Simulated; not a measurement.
# Electron bands of SnO₂

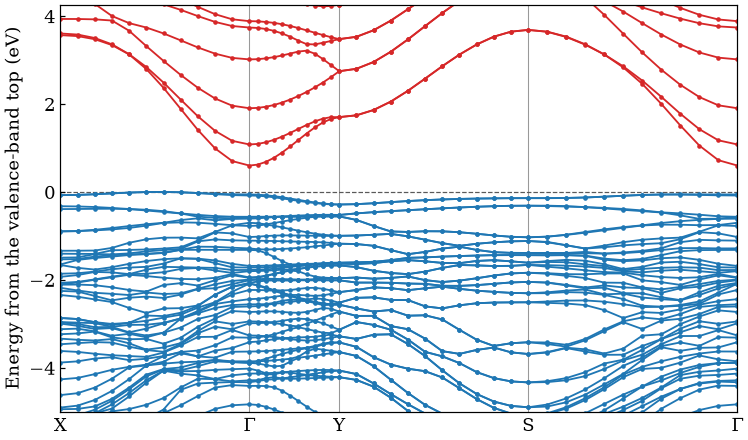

A slab with the composition SnO₂, 12.9 Å thick, with a = 3.244 Å and b = 6.821 Å in the plane. The plot shows bands calculated with the PBE functional (a plane-wave cutoff of 420 eV and 10 × 4 × 1 k-points). Dots are the computed points. Zero is the top of the valence band.

Along this path the valence-band top lies between Γ and X (about 45 % of the way from Γ) and the conduction-band bottom at Γ. That makes an indirect gap of 0.60 eV. Vertical transitions start at 0.66 eV, at Γ. Spin–orbit coupling is left out.

| point | highest filled (eV) | lowest empty (eV) | difference (eV) |
| --- | --- | --- | --- |
| X | −0.07 | 3.57 | 3.64 |
| Γ | −0.06 | 0.60 | 0.66 |
| Y | −0.29 | 1.70 | 1.99 |
| S | −0.14 | 3.69 | 3.83 |

Measured cost: 96 s on 4 threads of Arm Neoverse V2, shared host (SCF and bands, PBE, SnO2, 24 atoms, k-mesh 10×4×1, cutoff 420 eV).
